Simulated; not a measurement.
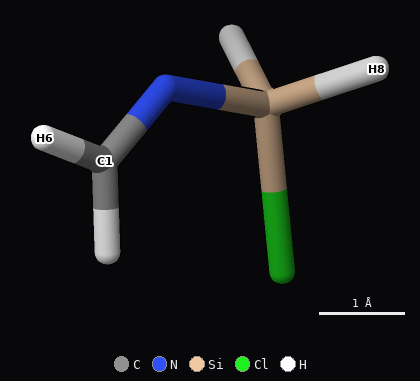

Fig. 1: The structure as given in the input (stick view, seen at a tilt; atoms are numbered from 1 in the order of the input).

# Run report: CH$_{4}$ClNSi, molecular dynamics (part 1 of 3)

The run: molecular dynamics of CH$_{4}$ClNSi, SMILES C=N[SiH2]Cl. Method and program: UKS BLYP/6-31G*.

The geometry comes from this level: PBE0-D4/def2-TZVP. Figures and captions count atoms from 1; the log counts them from 0 in places.

The input:
```yaml
crystal:
  periodic: [false, false, false]
  atoms:
    - {symbol: C, position_ang: [-0.404735, 1.467574, -0.038905]}
    - {symbol: N, position_ang: [0.419702, 0.644892, 0.433334]}
    - {symbol: Si, position_ang: [0.494475, -1.053678, 0.159632]}
    - {symbol: Cl, position_ang: [-0.985668, -1.737610, -1.109207]}
    - {symbol: H, position_ang: [-1.222624, 1.192463, -0.720087]}
    - {symbol: H, position_ang: [-0.332760, 2.528852, 0.223157]}
    - {symbol: H, position_ang: [1.798679, -1.362625, -0.462264]}
    - {symbol: H, position_ang: [0.325031, -1.737067, 1.458640]}
basis:
  gaussian: {orbitals: "6-31G*"}
magnetization: {spin_polarized: true, initial_magnetization: 0}
hamiltonian: {xc: {name: BLYP}}
md: {timestep: 0.5 fs, n_steps: 50, ensemble: nve, temperature: 500, initial_velocities: maxwell_boltzmann, seed: 535}
```

Run on 2 threads of Arm Neoverse V1, 23 GiB of memory available, shared host.

Launch command:
```bash
dft run in.yaml --threads 2 --pin off --events-out ev --progress --plain --max-ram 4352MiB
```

The program's output:
```
Functional definition: BLYP
  name "BLYP"
  cite "Becke, Phys. Rev. A 38, 3098 (1988) doi:10.1103/PhysRevA.38.3098"
  cite "Lee, Yang & Parr, Phys. Rev. B 37, 785 (1988) doi:10.1103/PhysRevB.37.785"
  parameter beta = 0.0042
  parameter a = 0.04918
  parameter b = 0.132
  parameter c = 0.2533
  parameter d = 0.349
  exchange = b88_x(beta = beta)
  correlation = lyp_c(a = a, b = b, c = c, d = d)
952 factors; their error is unknown
mean field evaluation 1: about -22984.3238 eV, gradient 3.9e1 eV
mean field evaluation 2: about -22950.5941 eV, gradient 8.4e1 eV
mean field evaluation 4: about -22990.8158 eV, gradient 8.9e0 eV
mean field evaluation 8: about -22991.2014 eV, gradient 1.5e-1 eV
mean field evaluation 16: about -22991.1342 eV, gradient 7.5e-5 eV
mean field -22991.13422550 eV, -844.9085988367 hartree, gradient 7.6e-6 eV, S^2 0.000000; 0 other end points of the search recorded, 0 dependent functions left out
the calculation of the forces begins
reference -22991.13453159 eV, -844.9086100851 hartree; 24, 24 occupied and 52, 52 virtual orbitals, 952 factors
md step     0: t =     0.00 fs  T =   500.0 K  F+E_penalty+E_count = -22991.13422550 eV  E_kin = 0.387780 eV  conserved = -22990.74644551 eV  (31 SCF iters)
these checks for a lower state are left out or cut short: starts, cluster_reference, orbital_swaps, neighbouring_geometries, increment
952 factors; their error is unknown
mean field -22991.12954814 eV, -844.9084269469 hartree, gradient 2.0e-5 eV, S^2 0.000000; 0 other end points of the search recorded, 0 dependent functions left out
the calculation of the forces begins
reference -22991.12985470 eV, -844.9084382127 hartree; 24, 24 occupied and 52, 52 virtual orbitals, 952 factors
md step     1: t =     0.50 fs  T =   494.0 K  F+E_penalty+E_count = -22991.12954814 eV  E_kin = 0.383115 eV  conserved = -22990.74643342 eV  (32 SCF iters)
[... from here on the SCF iterations and repeated set-up lines of each step are left out, up to the last step ...]
md step     2: t =     1.00 fs  T =   478.2 K  F+E_penalty+E_count = -22991.11723809 eV  E_kin = 0.370905 eV  conserved = -22990.74633295 eV  (32 SCF iters)
md step     3: t =     1.50 fs  T =   454.9 K  F+E_penalty+E_count = -22991.09895677 eV  E_kin = 0.352794 eV  conserved = -22990.74616286 eV  (32 SCF iters)
md step     4: t =     2.00 fs  T =   427.4 K  F+E_penalty+E_count = -22991.07744191 eV  E_kin = 0.331482 eV  conserved = -22990.74595984 eV  (32 SCF iters)
md step     5: t =     2.50 fs  T =   399.9 K  F+E_penalty+E_count = -22991.05593292 eV  E_kin = 0.310165 eV  conserved = -22990.74576824 eV  (32 SCF iters)
md step     6: t =     3.00 fs  T =   376.3 K  F+E_penalty+E_count = -22991.03748796 eV  E_kin = 0.291862 eV  conserved = -22990.74562618 eV  (32 SCF iters)
md step     7: t =     3.50 fs  T =   359.5 K  F+E_penalty+E_count = -22991.02438016 eV  E_kin = 0.278821 eV  conserved = -22990.74555889 eV  (33 SCF iters)
md step     8: t =     4.00 fs  T =   350.9 K  F+E_penalty+E_count = -22991.01769339 eV  E_kin = 0.272118 eV  conserved = -22990.74557543 eV  (32 SCF iters)
md step     9: t =     4.50 fs  T =   350.1 K  F+E_penalty+E_count = -22991.01717454 eV  E_kin = 0.271507 eV  conserved = -22990.74566790 eV  (33 SCF iters)
md step    10: t =     5.00 fs  T =   355.3 K  F+E_penalty+E_count = -22991.02134861 eV  E_kin = 0.275532 eV  conserved = -22990.74581622 eV  (32 SCF iters)
md step    11: t =     5.50 fs  T =   363.4 K  F+E_penalty+E_count = -22991.02785215 eV  E_kin = 0.281864 eV  conserved = -22990.74598862 eV  (32 SCF iters)
md step    12: t =     6.00 fs  T =   371.1 K  F+E_penalty+E_count = -22991.03393984 eV  E_kin = 0.287792 eV  conserved = -22990.74614791 eV  (33 SCF iters)
md step    13: t =     6.50 fs  T =   375.0 K  F+E_penalty+E_count = -22991.03708313 eV  E_kin = 0.290827 eV  conserved = -22990.74625610 eV  (32 SCF iters)
md step    14: t =     7.00 fs  T =   373.0 K  F+E_penalty+E_count = -22991.03557000 eV  E_kin = 0.289286 eV  conserved = -22990.74628362 eV  (33 SCF iters)
md step    15: t =     7.50 fs  T =   364.6 K  F+E_penalty+E_count = -22991.02897004 eV  E_kin = 0.282752 eV  conserved = -22990.74621770 eV  (33 SCF iters)
md step    16: t =     8.00 fs  T =   351.0 K  F+E_penalty+E_count = -22991.01831598 eV  E_kin = 0.272244 eV  conserved = -22990.74607214 eV  (33 SCF iters)
md step    17: t =     8.50 fs  T =   335.2 K  F+E_penalty+E_count = -22991.00586982 eV  E_kin = 0.259980 eV  conserved = -22990.74588938 eV  (32 SCF iters)
md step    18: t =     9.00 fs  T =   320.7 K  F+E_penalty+E_count = -22990.99445868 eV  E_kin = 0.248730 eV  conserved = -22990.74572842 eV  (33 SCF iters)
md step    19: t =     9.50 fs  T =   310.6 K  F+E_penalty+E_count = -22990.98655865 eV  E_kin = 0.240915 eV  conserved = -22990.74564350 eV  (32 SCF iters)
md step    20: t =    10.00 fs  T =   306.6 K  F+E_penalty+E_count = -22990.98346654 eV  E_kin = 0.237807 eV  conserved = -22990.74565952 eV  (32 SCF iters)
md step    21: t =    10.50 fs  T =   308.4 K  F+E_penalty+E_count = -22990.98492079 eV  E_kin = 0.239160 eV  conserved = -22990.74576066 eV  (34 SCF iters)
md step    22: t =    11.00 fs  T =   313.9 K  F+E_penalty+E_count = -22990.98933934 eV  E_kin = 0.243439 eV  conserved = -22990.74589998 eV  (33 SCF iters)
md step    23: t =    11.50 fs  T =   320.4 K  F+E_penalty+E_count = -22990.99453864 eV  E_kin = 0.248517 eV  conserved = -22990.74602197 eV  (33 SCF iters)
md step    24: t =    12.00 fs  T =   325.6 K  F+E_penalty+E_count = -22990.99858828 eV  E_kin = 0.252502 eV  conserved = -22990.74608639 eV  (34 SCF iters)
md step    25: t =    12.50 fs  T =   328.0 K  F+E_penalty+E_count = -22991.00044414 eV  E_kin = 0.254365 eV  conserved = -22990.74607955 eV  (34 SCF iters)
md step    26: t =    13.00 fs  T =   327.7 K  F+E_penalty+E_count = -22991.00017531 eV  E_kin = 0.254162 eV  conserved = -22990.74601343 eV  (34 SCF iters)
md step    27: t =    13.50 fs  T =   326.1 K  F+E_penalty+E_count = -22990.99879704 eV  E_kin = 0.252882 eV  conserved = -22990.74591456 eV  (34 SCF iters)
md step    28: t =    14.00 fs  T =   325.0 K  F+E_penalty+E_count = -22990.99785916 eV  E_kin = 0.252045 eV  conserved = -22990.74581421 eV  (32 SCF iters)
md step    29: t =    14.50 fs  T =   326.5 K  F+E_penalty+E_count = -22990.99895476 eV  E_kin = 0.253215 eV  conserved = -22990.74573939 eV  (33 SCF iters)
md step    30: t =    15.00 fs  T =   332.1 K  F+E_penalty+E_count = -22991.00328172 eV  E_kin = 0.257572 eV  conserved = -22990.74570949 eV  (33 SCF iters)
md step    31: t =    15.50 fs  T =   342.5 K  F+E_penalty+E_count = -22991.01132536 eV  E_kin = 0.265591 eV  conserved = -22990.74573447 eV  (33 SCF iters)
md step    32: t =    16.00 fs  T =   357.0 K  F+E_penalty+E_count = -22991.02269286 eV  E_kin = 0.276878 eV  conserved = -22990.74581493 eV  (33 SCF iters)
md step    33: t =    16.50 fs  T =   374.1 K  F+E_penalty+E_count = -22991.03610709 eV  E_kin = 0.290166 eV  conserved = -22990.74594075 eV  (33 SCF iters)
md step    34: t =    17.00 fs  T =   391.3 K  F+E_penalty+E_count = -22991.04956875 eV  E_kin = 0.303476 eV  conserved = -22990.74609231 eV  (33 SCF iters)
md step    35: t =    17.50 fs  T =   405.4 K  F+E_penalty+E_count = -22991.06068071 eV  E_kin = 0.314440 eV  conserved = -22990.74624076 eV  (33 SCF iters)
md step    36: t =    18.00 fs  T =   413.6 K  F+E_penalty+E_count = -22991.06711355 eV  E_kin = 0.320761 eV  conserved = -22990.74635218 eV  (32 SCF iters)
md step    37: t =    18.50 fs  T =   413.6 K  F+E_penalty+E_count = -22991.06714133 eV  E_kin = 0.320745 eV  conserved = -22990.74639595 eV  (32 SCF iters)
md step    38: t =    19.00 fs  T =   404.6 K  F+E_penalty+E_count = -22991.06011647 eV  E_kin = 0.313761 eV  conserved = -22990.74635498 eV  (32 SCF iters)
md step    39: t =    19.50 fs  T =   387.4 K  F+E_penalty+E_count = -22991.04671954 eV  E_kin = 0.300483 eV  conserved = -22990.74623643 eV  (32 SCF iters)
md step    40: t =    20.00 fs  T =   364.6 K  F+E_penalty+E_count = -22991.02883961 eV  E_kin = 0.282768 eV  conserved = -22990.74607208 eV  (33 SCF iters)
md step    41: t =    20.50 fs  T =   339.3 K  F+E_penalty+E_count = -22991.00907210 eV  E_kin = 0.263163 eV  conserved = -22990.74590935 eV  (32 SCF iters)
md step    42: t =    21.00 fs  T =   314.9 K  F+E_penalty+E_count = -22990.98999002 eV  E_kin = 0.244199 eV  conserved = -22990.74579068 eV  (32 SCF iters)
md step    43: t =    21.50 fs  T =   293.7 K  F+E_penalty+E_count = -22990.97348855 eV  E_kin = 0.227752 eV  conserved = -22990.74573615 eV  (33 SCF iters)
md step    44: t =    22.00 fs  T =   276.9 K  F+E_penalty+E_count = -22990.96047539 eV  E_kin = 0.214740 eV  conserved = -22990.74573555 eV  (32 SCF iters)
md step    45: t =    22.50 fs  T =   264.6 K  F+E_penalty+E_count = -22990.95100811 eV  E_kin = 0.205248 eV  conserved = -22990.74575973 eV  (32 SCF iters)
md step    46: t =    23.00 fs  T =   256.5 K  F+E_penalty+E_count = -22990.94473378 eV  E_kin = 0.198956 eV  conserved = -22990.74577786 eV  (33 SCF iters)
md step    47: t =    23.50 fs  T =   252.2 K  F+E_penalty+E_count = -22990.94136477 eV  E_kin = 0.195592 eV  conserved = -22990.74577238 eV  (32 SCF iters)
md step    48: t =    24.00 fs  T =   251.7 K  F+E_penalty+E_count = -22990.94095907 eV  E_kin = 0.195215 eV  conserved = -22990.74574434 eV  (33 SCF iters)
md step    49: t =    24.50 fs  T =   255.6 K  F+E_penalty+E_count = -22990.94391943 eV  E_kin = 0.198210 eV  conserved = -22990.74570918 eV  (33 SCF iters)
these checks for a lower state are left out or cut short: starts, cluster_reference, orbital_swaps, neighbouring_geometries, increment
952 factors; their error is unknown
mean field -22990.95077071 eV, -844.9018569975 hartree, gradient 2.1e-5 eV, S^2 0.000000; 0 other end points of the search recorded, 0 dependent functions left out
the calculation of the forces begins
reference -22990.95108736 eV, -844.9018686340 hartree; 24, 24 occupied and 52, 52 virtual orbitals, 952 factors
952 factors; their error is unknown
mean field evaluation 416: about -22991.0143 eV, gradient 9.7e-1 eV
mean field -22990.95077071 eV, -844.9018569975 hartree, gradient 2.5e-5 eV, S^2 0.000000; 1 other end points of the search recorded, 0 dependent functions left out
the calculation of the forces begins
reference -22990.95108736 eV, -844.9018686340 hartree; 24, 24 occupied and 52, 52 virtual orbitals, 952 factors
md step    50: t =    25.00 fs  T =   264.4 K  F+E_penalty+E_count = -22990.95077071 eV  E_kin = 0.205084 eV  conserved = -22990.74568689 eV  (31 SCF iters)
```

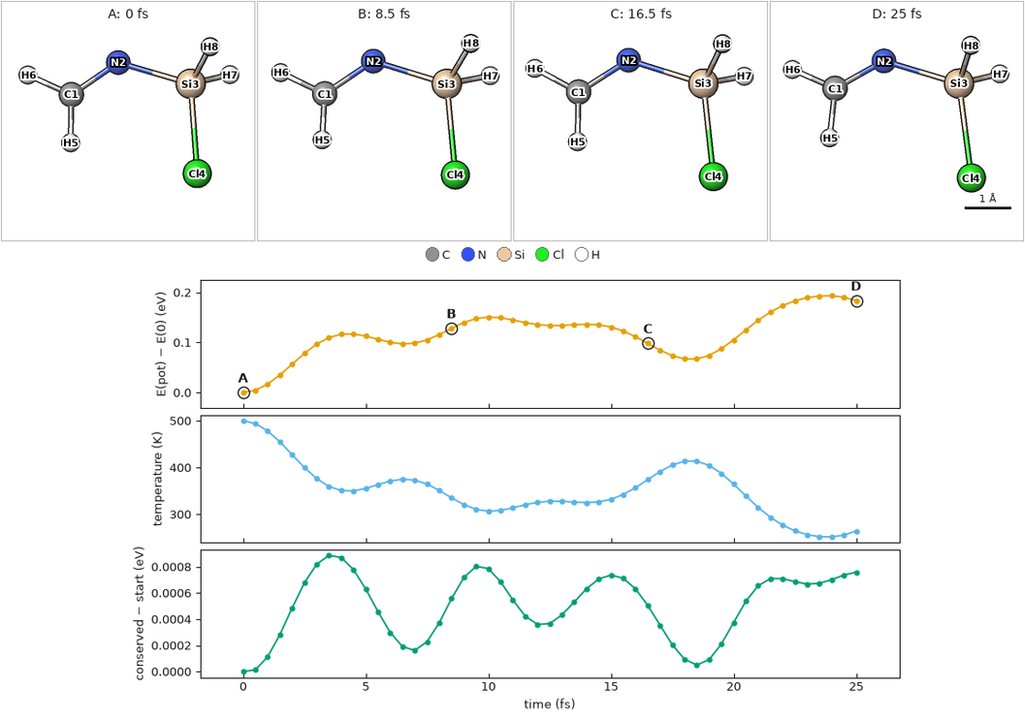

Fig. 2: Frames of the molecular dynamics (ball-and-stick, seen at a tilt) above the curves, on which the letters mark them. The trajectory kept here has 51 frames over 25 fs. The temperature starts at 500 K, ranges from 252 to 500 K and averages 330 K over the second half. The potential energy ends 0.183 eV above its first value. The conserved quantity stays within 0.00089 eV. After an unweighted best fit of the last frame on the first, the root-mean-square displacement is 0.13 Å, and Cl4 has moved furthest (0.26 Å).

```
Total energy: -22990.95108736 eV, -844.9018686340 hartree
Atom 0 at    -0.370811     1.600786     0.098401 Å, force    -1.232886     2.409001    -2.153681 eV/Å
Atom 1 at     0.490840     0.761748     0.416145 Å, force     1.322653    -2.856093     0.828589 eV/Å
Atom 2 at     0.483997    -1.036682     0.179776 Å, force    -0.240732     0.785414    -0.265600 eV/Å
Atom 3 at    -1.018676    -1.858086    -1.171686 Å, force     0.538690     0.362695     0.549025 eV/Å
Atom 4 at    -1.219688     1.434294    -0.623022 Å, force     0.003918    -0.206542     0.623223 eV/Å
Atom 5 at    -0.181287     2.701026     0.248319 Å, force    -0.162709    -0.508824     0.460914 eV/Å
Atom 6 at     1.823640    -1.375927    -0.445480 Å, force    -0.436412     0.035613     0.348899 eV/Å
Atom 7 at     0.205699    -1.585447     1.558433 Å, force     0.207478    -0.021263    -0.391368 eV/Å
Dipole moment:     0.055544     0.262703     0.122229 e Å
```

Trajectory as extended XYZ (Å, eV, eV/Å), 51 frames, from step=0 to step=50:
```
8
Properties=species:S:1:pos:R:3:forces:R:3 step=0 time_fs=0.0 energy=-22991.13423 temperature=500.0
C    -0.4047    1.4676   -0.0389   -0.7258   0.7826  -0.4044
N     0.4197    0.6449    0.4333    1.0114  -0.3888   0.7004
Si    0.4945   -1.0537    0.1596    0.3974  -0.2769   0.2508
Cl   -0.9857   -1.7376   -1.1092   -0.5903  -0.3601  -0.5230
H    -1.2226    1.1925   -0.7201   -0.2880   0.0219  -0.2166
H    -0.3328    2.5289    0.2232   -0.0230   0.3528   0.0511
H     1.7987   -1.3626   -0.4623    0.2018  -0.0422  -0.0498
H     0.3250   -1.7371    1.4586    0.0165  -0.0892   0.1916
8
Properties=species:S:1:pos:R:3:forces:R:3 step=1 time_fs=0.5 energy=-22991.12955 temperature=494.0
C    -0.4002    1.4692   -0.0377   -1.2433   1.1777  -0.5175
N     0.4204    0.6499    0.4322    1.2779  -0.7512   0.8060
Si    0.4933   -1.0541    0.1603    0.3347  -0.1541   0.2188
Cl   -0.9858   -1.7399   -1.1103   -0.5819  -0.3425  -0.4964
H    -1.2336    1.1966   -0.7124   -0.1047   0.0476  -0.1345
H    -0.3469    2.5352    0.2389    0.0356   0.1590  -0.0245
H     1.7907   -1.3686   -0.4596    0.2989  -0.0448  -0.1014
H     0.3343   -1.7411    1.4552   -0.0172  -0.0917   0.2496
8
Properties=species:S:1:pos:R:3:forces:R:3 step=2 time_fs=1.0 energy=-22991.11724 temperature=478.2
C    -0.3960    1.4711   -0.0366   -1.7440   1.5567  -0.6089
N     0.4212    0.6549    0.4312    1.5184  -1.0829   0.8986
Si    0.4921   -1.0545    0.1610    0.2797  -0.0445   0.1905
Cl   -0.9860   -1.7422   -1.1115   -0.5722  -0.3243  -0.4687
H    -1.2449    1.2008   -0.7050    0.0828   0.0718  -0.0543
H    -0.3611    2.5418    0.2545    0.0993  -0.0416  -0.1060
H     1.7835   -1.3747   -0.4571    0.3851  -0.0457  -0.1481
H     0.3436   -1.7454    1.4524   -0.0491  -0.0894   0.2970
8
Properties=species:S:1:pos:R:3:forces:R:3 step=3 time_fs=1.5 energy=-22991.09896 temperature=454.9
C    -0.3921    1.4733   -0.0357   -2.2034   1.8938  -0.6695
N     0.4224    0.6596    0.4304    1.7221  -1.3719   0.9728
Si    0.4910   -1.0549    0.1617    0.2370   0.0490   0.1661
Cl   -0.9863   -1.7445   -1.1127   -0.5614  -0.3059  -0.4403
H    -1.2559    1.2053   -0.6977    0.2617   0.0913   0.0153
H    -0.3749    2.5484    0.2699    0.1673  -0.2311  -0.1881
H     1.7772   -1.3809   -0.4550    0.4554  -0.0438  -0.1876
H     0.3527   -1.7499    1.4503   -0.0787  -0.0814   0.3314
```

Cost: the run behind this (8 atoms in its input) took 1.8 min of wall time on 2 threads of Arm Neoverse V1. The machine was shared with other jobs. The program was a development build.
